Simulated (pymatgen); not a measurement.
# Indexing a cubic powder pattern

The plot shows the powder lines of a cubic crystal, for X-rays of 0.4959 Å. The first seven lines stand at 2θ = 7.60°, 10.76°, 13.19°, 15.24°, 17.05°, 18.69° and 21.62°. What is the lattice, and how long is the edge of its cell?

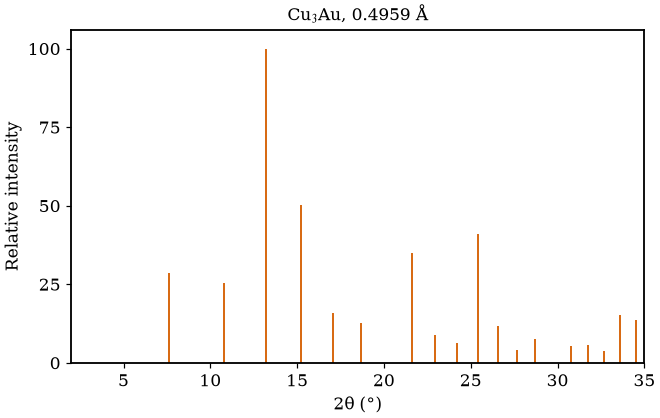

**Answer.**

For a cubic cell sin² θ = λ²(h² + k² + l²)/(4a²), so the values of sin² θ stand to each other as sums of three squares. Divided by the first they are whole numbers already:

```
2θ (°)   sin² θ  ratio to the first  whole number  hkl  a (Å)
  7.60  0.00439               1.000             1  100  3.741
 10.76  0.00879               2.002             2  110  3.740
 13.19  0.01319               3.003             3  111  3.739
 15.24  0.01758               4.003             4  200  3.740
 17.05  0.02198               5.003             5  210  3.740
 18.69  0.02637               6.003             6  211  3.740
 21.62  0.03518               8.009             8  220  3.739
```

The sums are 1, 2, 3, 4, 5, 6, 8. Lines such as (100), which mixes even and odd indices and has an odd sum, rule out both face and body centring, so the lattice is primitive. Each line then gives a = λ√(h² + k² + l²)/(2 sin θ); the mean is 3.740 Å. The pattern is a simulation for Cu₃Au, whose cell in it measures 3.740 Å. Lines under 0.5 % of the strongest are left out.

Run time: 1.6 s on 1 thread of Arm Neoverse V1, shared host (pymatgen, X-ray powder pattern, Cu3Au).
